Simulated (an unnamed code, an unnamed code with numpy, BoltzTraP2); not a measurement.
# AgCl: hole mobility, acoustic against temperature, fitted and tested on a withheld row

The database entry behind the starting cell lists a pressure of 8.6 GPa, so it need not match the best structure at ambient conditions.

System: AgCl, 2 Ag and 2 Cl in the cell, space group P2_1/m. Cell as run: a = 3.530, b = 4.011, c = 5.243 Å, angles 90.0, 100.7, 90.0°, 4 atoms. From the study “AgCl: polar coupling, polarons and model mobilities”.

Method: DFT PBEsol, scalar-relativistic, plane waves, PAW (unnamed code). Settings shared by all rows: cutoff 420 eV. The relaxation-time mobilities include in-scattering, computed again from the inputs after a first pass without it. The continuum model cannot tell whether a carrier traps itself on a few atoms, as holes do in many halides and oxides. Two models stand side by side: the polaron model dresses the carrier and counts polar modes alone, while the relaxation-time model keeps the bare mass and adds acoustic and impurity scattering, so their mobilities need not agree. Hellwarth's formula also reads low where kT is well under the phonon energy, by about 3kT/2ħω. These are closed-form models on parabolic, isotropic bands, good for trends.

Models at n = N_ionised = 1e16 cm^-3; no intervalley or optical deformation scattering.

Results; the value marked ? is withheld:

| temperature (K) | hole mobility, acoustic (cm²/Vs) |
| --- | --- |
| 100 | 1900 |
| 150 | 1040 |
| 200 | 673 |
| 300 | ? |
| 400 | 238 |
| 500 | 170 |
| 700 | 103 |

Q: What hole mobility, acoustic should the row at temperature = 300 K hold? Fit a suitable law to the other rows.

**Law.** Phonon-limited mobilities often follow a power of the temperature over a limited range, a straight line of ln μ against ln T. Only rows from 200 K up are used. In symbols, ln μ = c0 + c1 ln T, with hole mobility, acoustic in cm²/Vs.

**Fit.** Least squares on 4 rows: the means are 6.01388 for ln T and 5.43862 for ln μ; the sums about the means are Sxx = 0.841449 and Sxy = -1.26129. So c1 = Sxy/Sxx = -1.499 and c0 = 5.43862 − c1 × 6.01388 = 14.453.

| temperature (K) | ln T | ln μ | computed | fit | computed − fit |
| --- | --- | --- | --- | --- | --- |
| 200 | 5.2983 | 6.5117 | 673 | 672.4 | 0.6 |
| 400 | 5.9915 | 5.4723 | 238 | 237.9 | 0.1 |
| 500 | 6.2146 | 5.1358 | 170 | 170.3 | -0.3 |
| 700 | 6.5511 | 4.6347 | 103 | 102.8 | 0.2 |

The exponent is c1 = -1.5, so μ goes as T^-1.5 over this range. This recovers the T^(−3/2) law that the deformation-potential formula has built in.

**Prediction.** At temperature = 300 K, ln T = 5.7038, the fit gives ln μ = 5.9030, so the law predicts 366.1 cm²/Vs. The computed value is 366 cm²/Vs, within one unit of its last digit of the prediction. The row lies between fitted rows, so this is an interpolation.

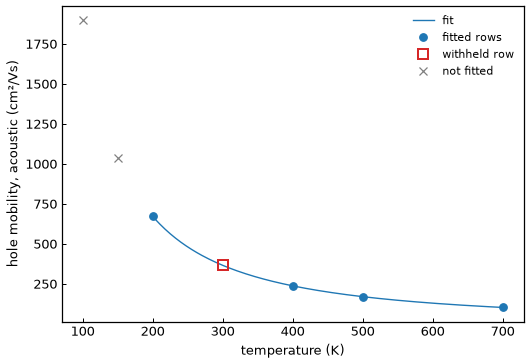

The rows, the fitted law and the withheld row.

Wall times in the study that this comes from, which may hold more runs than are used here (PBEsol, AgCl, 4 atoms), all on 2 threads of Intel Xeon Platinum 8375C at 2.90GHz (Ice Lake), shared host:

| program | run | k-mesh | cutoff | dense mesh | runs | wall time |
| --- | --- | --- | --- | --- | --- | --- |
| unnamed code | SCF | 6×4×4 | 420 eV | – | 1 | 1.8 s |
| unnamed code | relaxation of atoms | 8×8×6 | 420 eV | – | 1 | 32 s |
| unnamed code | SCF, dense-mesh levels and bands, from a saved state | 8×8×6 | 420 eV | 12×12×8 | 1 | 15 s |
| unnamed code | SCF and states at listed k-points, from a saved state | 8×8×6 | 420 eV | – | 1 | 8.5 s |
| BoltzTraP2 | BoltzTraP2 interpolation and integration | – | – | 12×12×8 | 1 | 6 s |
| unnamed code | relaxation of atoms and states at listed k-points | 6×6×4 | 420 eV | – | 8 | 7.9 to 13 s each |
| unnamed code | relaxation of atoms | 6×6×4 | 420 eV | – | 1 | 7.9 s |
| unnamed code | DFPT phonons | 8×8×6 | 420 eV | – | 1 | 3.4 min |

[Hosts, paths, dates, database ids (printed as entryN), source tags and the programs' standing remarks are cut or masked in the printed files.]
